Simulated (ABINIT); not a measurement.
## Li3OBr (Pm-3m): G0W0 in ABINIT against the wavefunction cutoff in GW

Aim: move the wavefunction cutoff in GW of a G0W0 run on Li3OBr (Pm-3m) over a wide range.

Main program and level: ABINIT 10.8.3; LDA and many-body steps on it, plane waves.

## (1) The structure

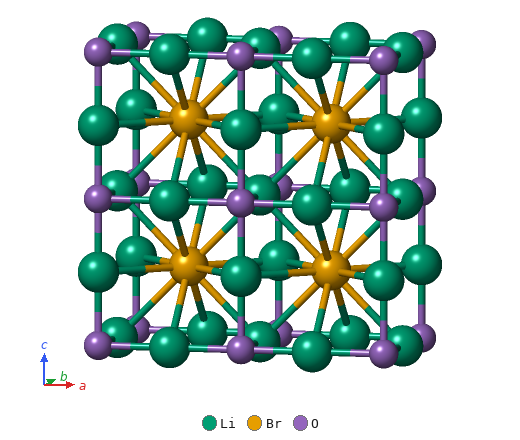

The starting structure, seen slightly off an axis (lithium teal, bromine orange, oxygen purple). 2×1×2 cells are drawn. Some periodic images of atoms are drawn too.

The cell and positions are those that the Materials Project relaxed with its own functionals (PBE, PBE+U or r2SCAN), kept fixed.

## (2) Screening, 2×2×2 mesh, 36 bands, screening to 106.1 eV

This step: ABINIT 10.8.3; RPA screening on LDA, plane waves, norm-conserving pseudopotentials.

The RPA dielectric matrix is built and inverted for each q.

run.abi reads:

```
acell 3*1.0 Angstrom
rprim 
  3.948643000000 0.000000000000 0.000000000000
  0.000000000000 3.948643000000 0.000000000000
  0.000000000000 0.000000000000 3.948643000000
ntypat 3
znucl 3 35 8
natom 5
typat 1 1 1 2 3
xred 
  0.500000000000 0.000000000000 0.000000000000
  0.000000000000 0.000000000000 0.500000000000
  0.000000000000 0.500000000000 0.000000000000
  0.500000000000 0.500000000000 0.500000000000
  0.000000000000 0.000000000000 0.000000000000
pp_dirpath "pseudos"
pseudos "Li.upf, Br.upf, O.upf"
ecut 36
ngkpt 2 2 2
nshiftk 1
shiftk 0 0 0
kptopt 1
chksymbreak 0
istwfk *1
occopt 1
irdwfk 1
optdriver 3
nband 36
ecuteps 3.9
inclvkb 2
awtr 1
symchi 1
ecutwfn 10.8
indata_prefix "in"
outdata_prefix "out"
tmpdata_prefix "tmp"
```

Run with:

```sh
OMP_NUM_THREADS=1 mpirun -n 4 abinit run.abi > log
```

What it wrote:

```text
.Version 10.8.3 of ABINIT. v10.8.2 released Aug 2026.

 Symmetries : space group Pm -3 m (#221); Bravais cP (primitive cubic)
[... echo of the input left out ...]
== DATASET  1 ==================================================================
-   mpi_nproc: 4, omp_nthreads: 1 (-1 if OMP is not activated)

--- !DatasetInfo
iteration_state: {dtset: 1, }
dimensions: {natom: 5, nkpt: 4, mband: 36, nsppol: 1, nspinor: 1, nspden: 1, mpw: 739, }
cutoff_energies: {ecut:  10.8, pawecutdg:  -1.0, }
electrons: {nelect:   2.20000000E+01, charge:   0.00000000E+00, occopt:   1.00000000E+00, tsmear:   1.00000000E-02, }

 SCREENING: Calculation of the susceptibility and dielectric matrices

 Based on a program developped by R.W. Godby, V. Olevano, G. Onida, and L. Reining.
 Incorporated in ABINIT by V. Olevano, G.-M. Rignanese, and M. Torrent.
.Using double precision arithmetic ; gwpc =  8

[... cell and pseudopotentials left out ...]
--------------------------------------------------------------------------------

 ==== K-mesh for the wavefunctions ====
 Number of points in the irreducible wedge :     4
[... list of points left out ...]
 Together with 48 symmetry operations and time-reversal symmetry
 yields     8 points in the full Brillouin Zone.

 ==== Q-mesh for the screening function ====
 Number of points in the irreducible wedge :     4
[... list of points left out ...]
 Together with 48 symmetry operations and time-reversal symmetry
 yields     8 points in the full Brillouin Zone.

 setmesh: FFT mesh size selected  =    18x   18x   18
          total number of points  =         5832

 vcoul_init : cutoff-mode = AUXILIARY_FUNCTION
 q-points for optical limit:   1
     1)      0.000010    0.000020    0.000030

- screening: taking advantage of time-reversal symmetry
- Maximum band index for partially occupied states nbvw = 11
- Remaining bands to be divided among processors   nbcw = 25
- Number of bands treated by each node ~6

 Number of electrons calculated from density =   21.8090; Expected =   22.0000
 average of density, n =  0.052492
 r_s =    1.6568
 omega_plasma =   22.1006 [eV]

 calculating chi0 at frequencies [eV] :
  1    0.000000E+00    0.000000E+00
  2    0.000000E+00    2.210056E+01

--------------------------------------------------------------------------------
  q-point number  1        q = ( 0.000000, 0.000000, 0.000000) [r.l.u.]
--------------------------------------------------------------------------------
[... chi0 elements left out ...]
 For q-point:  0.000010 0.000020 0.000030
  dielectric constant =   4.5637
  dielectric constant without local fields =   5.1124

  Average fulfillment of the sum rule on Im[epsilon] for q-point    1 :     35.29  [%]
[... wings left out ...]
  q-point number  2        q = ( 0.500000, 0.000000, 0.000000) [r.l.u.]
--------------------------------------------------------------------------------
[... chi0 elements left out ...]
  Average fulfillment of the sum rule on Im[epsilon] for q-point    2 :     48.56  [%]

 [... 2 further q-points ...]
```

Elapsed: 3.7 s, on 4 MPI ranks of Arm Neoverse N1, shared host; peak memory 0.26 GiB; 14 s of CPU time.

Numbers from this step:

* ε∞ with local fields, on this mesh, along the program's q direction: 4.564
* the same without local fields: 5.112
* plasma frequency: 22.10 eV
* plane waves in the screening matrix: 171

Local fields lower ε∞ by 11 %. On a Γ-centred mesh this coarse the value itself is usually too large, while a short band sum pulls it down.

## (3) 10.8 Ha

This step: G0W0 on LDA, plane waves, norm-conserving pseudopotentials.

Edit run.abi of step 2 so:

```diff
@@ -26,8 +26,17 @@
 irdwfk 1
-optdriver 3
+optdriver 4
 nband 36
+gwcalctyp 0
+ecutsigx 10.8
+symsigma 1
+nkptgw 2
+kptgw 
+  0.5000000000 0.5000000000 0.0000000000
+  0.0000000000 0.0000000000 0.0000000000
+bdgw 
+  10 13
+  9 14
 ecuteps 3.9
-inclvkb 2
-awtr 1
-symchi 1
+irdscr 1
+ppmodel 1
 ecutwfn 10.8
```

What it wrote:

```text
.Version 10.8.3 of ABINIT. v10.8.2 released Aug 2026.

 Symmetries : space group Pm -3 m (#221); Bravais cP (primitive cubic)
[... echo of the input left out ...]
== DATASET  1 ==================================================================
-   mpi_nproc: 4, omp_nthreads: 1 (-1 if OMP is not activated)

--- !DatasetInfo
iteration_state: {dtset: 1, }
dimensions: {natom: 5, nkpt: 4, mband: 36, nsppol: 1, nspinor: 1, nspden: 1, mpw: 739, }
cutoff_energies: {ecut:  10.8, pawecutdg:  -1.0, }
electrons: {nelect:   2.20000000E+01, charge:   0.00000000E+00, occopt:   1.00000000E+00, tsmear:   1.00000000E-02, }

 SIGMA: Calculation of the GW corrections

 Based on a program developped by R.W. Godby, V. Olevano, G. Onida, and L. Reining.
 Incorporated in ABINIT by V. Olevano, G.-M. Rignanese, and M. Torrent.
.Using double precision arithmetic ; gwpc =  8

[... cell and pseudopotentials left out ...]
--------------------------------------------------------------------------------

 ==== K-mesh for the wavefunctions ====
 Number of points in the irreducible wedge :     4
[... list of points left out ...]
 Together with 48 symmetry operations and time-reversal symmetry
 yields     8 points in the full Brillouin Zone.

 ==== Q-mesh for screening function ====
 Number of points in the irreducible wedge :     4
[... list of points left out ...]
 Together with 48 symmetry operations and time-reversal symmetry
 yields     8 points in the full Brillouin Zone.

 vcoul_init : cutoff-mode = AUXILIARY_FUNCTION
 q-points for optical limit:   1
     1)      0.000010    0.000020    0.000030
 setmesh: FFT mesh size selected  =    24x   24x   24
          total number of points  =        13824

 Number of electrons calculated from density =   21.8090; Expected =   22.0000
 average of density, n =  0.052492
 r_s =    1.6568
 omega_plasma =   22.1006 [eV]

 === KS Band Gaps ===
  >>>> For spin  1
   Minimum direct gap =   4.2527 [eV], located at k-point      :   0.5000  0.5000  0.0000
   Fundamental gap    =   4.2527 [eV], Top of valence bands at :   0.5000  0.5000  0.0000
                                       Bottom of conduction at :   0.5000  0.5000  0.0000
 SIGMA fundamental parameters:
 PLASMON POLE MODEL  1
 number of plane-waves for SigmaX                  739
 number of plane-waves for SigmaC and W            171
 number of plane-waves for wavefunctions           739
 number of bands                                    36
 number of independent spin polarizations            1
 number of spinorial components                      1
 number of k-points in IBZ                           4
 number of q-points in IBZ                           4
 number of symmetry operations                      48
 number of k-points in BZ                            8
 number of q-points in BZ                            8
 number of frequencies for dSigma/dE                 9
 frequency step for dSigma/dE [eV]                0.25
 number of omega for Sigma on real axis              0
 max omega for Sigma on real axis  [eV]           0.00
 zcut for avoiding poles [eV]                     0.10

 EPSILON^-1 parameters (SCR file):
 dimension of the eps^-1 matrix on file            171
 dimension of the eps^-1 matrix used               171
 number of plane-waves for wavefunctions           739
 number of bands                                    36
 number of q-points in IBZ                           4
 number of frequencies                               2
 number of real frequencies                          1
 number of imag frequencies                          1

 matrix elements of self-energy operator (all in [eV])

 Perturbative Calculation

--- !SelfEnergy_ee
iteration_state: {dtset: 1, }
kpoint     : [   0.500,    0.500,    0.000, ]
spin       : 1
KS_gap     :    4.253
QP_gap     :    5.949
Delta_QP_KS:    1.696
data: !SigmaeeData |
     Band     E0 <VxcDFT>   SigX SigC(E0)      Z dSigC/dE  Sig(E)    E-E0       E
       10   1.879 -17.236 -21.806   4.344   0.779  -0.283 -17.412  -0.176   1.703
       11   1.879 -17.236 -21.806   4.344   0.779  -0.283 -17.412  -0.176   1.703
       12   6.132  -8.591  -3.567  -3.214   0.840  -0.191  -7.071   1.520   7.652
       13   7.831  -9.861  -4.817  -3.103   0.835  -0.197  -8.240   1.621   9.452

--- !SelfEnergy_ee
iteration_state: {dtset: 1, }
kpoint     : [   0.000,    0.000,    0.000, ]
spin       : 1
KS_gap     :    4.876
QP_gap     :    6.628
Delta_QP_KS:    1.752
data: !SigmaeeData |
     Band     E0 <VxcDFT>   SigX SigC(E0)      Z dSigC/dE  Sig(E)    E-E0       E
        9   1.464 -16.431 -20.839   4.125   0.783  -0.278 -16.653  -0.222   1.242
       10   1.464 -16.431 -20.839   4.125   0.783  -0.278 -16.653  -0.222   1.242
       11   1.464 -16.431 -20.839   4.125   0.783  -0.278 -16.653  -0.222   1.242
       12   6.340  -9.956  -4.873  -3.247   0.833  -0.201  -8.426   1.530   7.871
       13   8.012  -8.578  -3.602  -3.202   0.838  -0.193  -7.092   1.486   9.498
       14   8.012  -8.578  -3.602  -3.202   0.838  -0.193  -7.092   1.486   9.498

== END DATASET(S) ==============================================================
================================================================================

 -outvars: echo values of variables after computation  --------
           etotal      0.0000000000E+00
            nband          36
             nkpt           4
          spgroup         221
 [... the other variables as echoed above ...]

 Calculation completed.
```

Elapsed: 4.2 s, on 4 MPI ranks; peak memory 0.29 GiB; 17 s of CPU time.

This step gave:

* G0W0 gap on the points computed: 5.949 eV
* starting gap on the mesh: 4.253 eV
* k of the valence top: 0.5, 0.5, 0
* k of the conduction bottom: 0.5, 0.5, 0
* Z at the valence top: 0.779
* Z at the conduction bottom: 0.84
* least direct G0W0 gap on the computed points: 5.949 eV

## (4) Screening, 2×2×2 mesh, 36 bands, screening to 106.1 eV

This step: RPA screening on LDA, plane waves, norm-conserving pseudopotentials.

Edit run.abi of step 3 so:

```diff
@@ -26,18 +26,9 @@
 irdwfk 1
-optdriver 4
+optdriver 3
 nband 36
-gwcalctyp 0
-ecutsigx 10.8
-symsigma 1
-nkptgw 2
-kptgw 
-  0.5000000000 0.5000000000 0.0000000000
-  0.0000000000 0.0000000000 0.0000000000
-bdgw 
-  10 13
-  9 14
 ecuteps 3.9
-irdscr 1
-ppmodel 1
-ecutwfn 10.8
+inclvkb 2
+awtr 1
+symchi 1
+ecutwfn 18
 indata_prefix "in"
```

What it wrote:

```text
.Version 10.8.3 of ABINIT. v10.8.2 released Aug 2026.

 Symmetries : space group Pm -3 m (#221); Bravais cP (primitive cubic)
[... echo of the input left out ...]
== DATASET  1 ==================================================================
-   mpi_nproc: 4, omp_nthreads: 1 (-1 if OMP is not activated)

--- !DatasetInfo
iteration_state: {dtset: 1, }
dimensions: {natom: 5, nkpt: 4, mband: 36, nsppol: 1, nspinor: 1, nspden: 1, mpw: 1568, }
cutoff_energies: {ecut:  18.0, pawecutdg:  -1.0, }
electrons: {nelect:   2.20000000E+01, charge:   0.00000000E+00, occopt:   1.00000000E+00, tsmear:   1.00000000E-02, }

 SCREENING: Calculation of the susceptibility and dielectric matrices

 Based on a program developped by R.W. Godby, V. Olevano, G. Onida, and L. Reining.
 Incorporated in ABINIT by V. Olevano, G.-M. Rignanese, and M. Torrent.
.Using double precision arithmetic ; gwpc =  8

[... cell and pseudopotentials left out ...]
--------------------------------------------------------------------------------

 ==== K-mesh for the wavefunctions ====
 Number of points in the irreducible wedge :     4
[... list of points left out ...]
 Together with 48 symmetry operations and time-reversal symmetry
 yields     8 points in the full Brillouin Zone.

 ==== Q-mesh for the screening function ====
 Number of points in the irreducible wedge :     4
[... list of points left out ...]
 Together with 48 symmetry operations and time-reversal symmetry
 yields     8 points in the full Brillouin Zone.

 setmesh: FFT mesh size selected  =    24x   24x   24
          total number of points  =        13824

 vcoul_init : cutoff-mode = AUXILIARY_FUNCTION
 q-points for optical limit:   1
     1)      0.000010    0.000020    0.000030

- screening: taking advantage of time-reversal symmetry
- Maximum band index for partially occupied states nbvw = 11
- Remaining bands to be divided among processors   nbcw = 25
- Number of bands treated by each node ~6

 Number of electrons calculated from density =   21.9818; Expected =   22.0000
 average of density, n =  0.052908
 r_s =    1.6525
 omega_plasma =   22.1880 [eV]

 calculating chi0 at frequencies [eV] :
  1    0.000000E+00    0.000000E+00
  2    0.000000E+00    2.218795E+01

--------------------------------------------------------------------------------
  q-point number  1        q = ( 0.000000, 0.000000, 0.000000) [r.l.u.]
--------------------------------------------------------------------------------
[... chi0 elements left out ...]
 For q-point:  0.000010 0.000020 0.000030
  dielectric constant =   4.4936
  dielectric constant without local fields =   5.0353

  Average fulfillment of the sum rule on Im[epsilon] for q-point    1 :     35.39  [%]
[... wings left out ...]
  q-point number  2        q = ( 0.500000, 0.000000, 0.000000) [r.l.u.]
--------------------------------------------------------------------------------
[... chi0 elements left out ...]
  Average fulfillment of the sum rule on Im[epsilon] for q-point    2 :     48.61  [%]

 [... 2 further q-points ...]
```

Run time: 4.3 s. Hardware: 4 MPI ranks; peak memory 0.29 GiB.

This step gave:

- ε∞ with local fields, on this mesh, along the program's q direction: 4.494
- the same without local fields: 5.035
- plasma frequency: 22.19 eV
- plane waves in the screening matrix: 171

## (5) 18 Ha

The self-energy is evaluated for the states that the input lists, and the levels follow from it, in one-shot runs by the linearised quasiparticle equation.

This step: G0W0 on LDA, plane waves, norm-conserving pseudopotentials.

Edit run.abi of step 4 so:

```diff
@@ -26,8 +26,17 @@
 irdwfk 1
-optdriver 3
+optdriver 4
 nband 36
+gwcalctyp 0
+ecutsigx 18
+symsigma 1
+nkptgw 2
+kptgw 
+  0.5000000000 0.5000000000 0.0000000000
+  0.0000000000 0.0000000000 0.0000000000
+bdgw 
+  10 13
+  9 14
 ecuteps 3.9
-inclvkb 2
-awtr 1
-symchi 1
+irdscr 1
+ppmodel 1
 ecutwfn 18
```

What it wrote:

```text
.Version 10.8.3 of ABINIT. v10.8.2 released Aug 2026.

 Symmetries : space group Pm -3 m (#221); Bravais cP (primitive cubic)
[... echo of the input left out ...]
== DATASET  1 ==================================================================
-   mpi_nproc: 4, omp_nthreads: 1 (-1 if OMP is not activated)

--- !DatasetInfo
iteration_state: {dtset: 1, }
dimensions: {natom: 5, nkpt: 4, mband: 36, nsppol: 1, nspinor: 1, nspden: 1, mpw: 1568, }
cutoff_energies: {ecut:  18.0, pawecutdg:  -1.0, }
electrons: {nelect:   2.20000000E+01, charge:   0.00000000E+00, occopt:   1.00000000E+00, tsmear:   1.00000000E-02, }

 SIGMA: Calculation of the GW corrections

 Based on a program developped by R.W. Godby, V. Olevano, G. Onida, and L. Reining.
 Incorporated in ABINIT by V. Olevano, G.-M. Rignanese, and M. Torrent.
.Using double precision arithmetic ; gwpc =  8

[... cell and pseudopotentials left out ...]
--------------------------------------------------------------------------------

 ==== K-mesh for the wavefunctions ====
 Number of points in the irreducible wedge :     4
[... list of points left out ...]
 Together with 48 symmetry operations and time-reversal symmetry
 yields     8 points in the full Brillouin Zone.

 ==== Q-mesh for screening function ====
 Number of points in the irreducible wedge :     4
[... list of points left out ...]
 Together with 48 symmetry operations and time-reversal symmetry
 yields     8 points in the full Brillouin Zone.

 vcoul_init : cutoff-mode = AUXILIARY_FUNCTION
 q-points for optical limit:   1
     1)      0.000010    0.000020    0.000030
 setmesh: FFT mesh size selected  =    30x   30x   30
          total number of points  =        27000

 Number of electrons calculated from density =   21.9818; Expected =   22.0000
[...]
number of omega for Sigma on real axis              0
 max omega for Sigma on real axis  [eV]           0.00
 zcut for avoiding poles [eV]                     0.10

 EPSILON^-1 parameters (SCR file):
 dimension of the eps^-1 matrix on file            171
 dimension of the eps^-1 matrix used               171
 number of plane-waves for wavefunctions          1503
 number of bands                                    36
 number of q-points in IBZ                           4
 number of frequencies                               2
 number of real frequencies                          1
 number of imag frequencies                          1

 matrix elements of self-energy operator (all in [eV])

 Perturbative Calculation

--- !SelfEnergy_ee
iteration_state: {dtset: 1, }
kpoint     : [   0.500,    0.500,    0.000, ]
spin       : 1
KS_gap     :    4.253
QP_gap     :    6.011
Delta_QP_KS:    1.758
data: !SigmaeeData |
     Band     E0 <VxcDFT>   SigX SigC(E0)      Z dSigC/dE  Sig(E)    E-E0       E
       10   1.879 -17.871 -22.699   4.520   0.773  -0.294 -18.109  -0.238   1.641
       11   1.879 -17.871 -22.699   4.520   0.773  -0.294 -18.109  -0.238   1.641
       12   6.132  -8.595  -3.576  -3.210   0.840  -0.191  -7.075   1.520   7.652
[...]
--- !SelfEnergy_ee
iteration_state: {dtset: 1, }
kpoint     : [   0.000,    0.000,    0.000, ]
spin       : 1
KS_gap     :    4.876
QP_gap     :    6.673
Delta_QP_KS:    1.796
data: !SigmaeeData |
     Band     E0 <VxcDFT>   SigX SigC(E0)      Z dSigC/dE  Sig(E)    E-E0       E
[...]
13   8.012  -8.663  -3.708  -3.198   0.837  -0.195  -7.193   1.470   9.482
       14   8.012  -8.663  -3.708  -3.198   0.837  -0.195  -7.193   1.470   9.482

== END DATASET(S) ==============================================================
================================================================================

 -outvars: echo values of variables after computation  --------
           etotal      0.0000000000E+00
            nband          36
             nkpt           4
          spgroup         221
 [... the other variables as echoed above ...]

 Calculation completed.
```

Wall time 4.4 s (4 MPI ranks); peak memory 0.31 GiB.

This step gave:

| Quantity | Value |
| --- | --- |
| G0W0 gap on the points computed | 6.011 eV |
| starting gap on the mesh | 4.253 eV |
| k of the valence top | 0.5, 0.5, 0 |
| k of the conduction bottom | 0.5, 0.5, 0 |
| Z at the valence top | 0.773 |
| Z at the conduction bottom | 0.84 |
| least direct G0W0 gap on the computed points | 6.011 eV |

The gap on the mesh goes from 4.25 eV to 6.01 eV, a correction of +1.76 eV.

(Part 1 of 2 ends here.)

[Paths, hosts, dates, memory and timing lines, banners, echoed tables and standing remarks are left out of the program output.]

[Logs are printed without paths, hosts, clocks, repeated set-up lines and the standing remarks that a program may print on its own settings, such as how far it seeks lower states.]

[Runs of the session that timed out or met a known fault of the program may be left out.]

[Hosts, paths, dates, database ids (printed as entryN), source tags and the programs' standing remarks are cut or masked in the printed files.]

[G0W0 gaps are taken among the corrected bands and points alone; a level outside them can change the order at an edge.]

[Where the unnamed code stands beside ABINIT at settings called matched, ABINIT's density can come from a denser mesh and the files from another edition; pairs whose starting gaps differed by over 0.03 eV were left out, so agreement reads better than it is.]
